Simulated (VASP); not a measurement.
# BaCo₂As₂: crystal structure

BaCo₂As₂, tetragonal, space group I4/mmm (No. 139); a = 3.899 Å and c = 12.516 Å. Cell and atoms were relaxed with PBEsol in VASP.

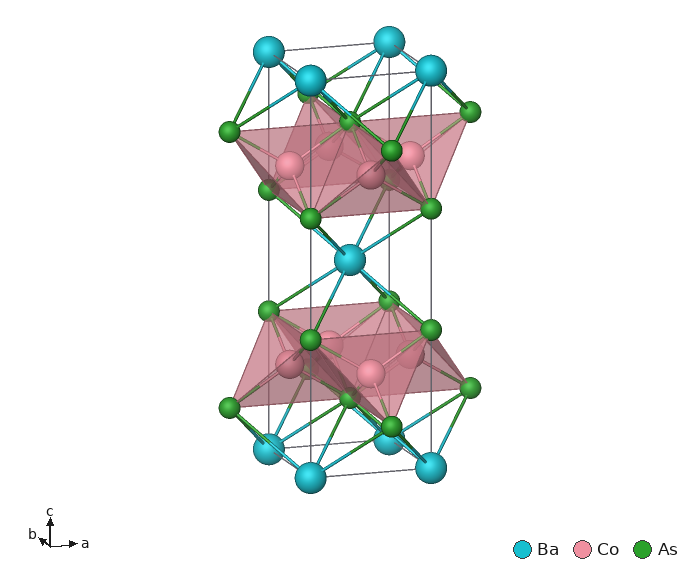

The Co atoms sit inside the shaded polyhedra. The frame is the conventional cell. Atoms beyond the cell are drawn where they complete the neighbours of those inside.

Around each Ba lie eight As, at the corners of a cube, 3.35 Å away. Each Co has four As neighbours, 2.30 Å away, at the corners of a tetrahedron. The BaAs₈ cubes share faces and edges with one another. The CoAs₄ tetrahedra share edges and corners with one another. Each As is bound to four Ba and four Co. Taken together, the bonds run through the whole crystal in three dimensions.

With 2 formula units in a cell of 190.3 Å³ the density is 7.07 g/cm³.

Cost of the run (VASP, cell relaxation, PBEsol, spin-polarised, BaCo2As2, 5 atoms, k-mesh 8×8×8, cutoff 450 eV): 3 min of wall time on 8 MPI ranks of AMD EPYC 9R45 (Zen 5), shared host.
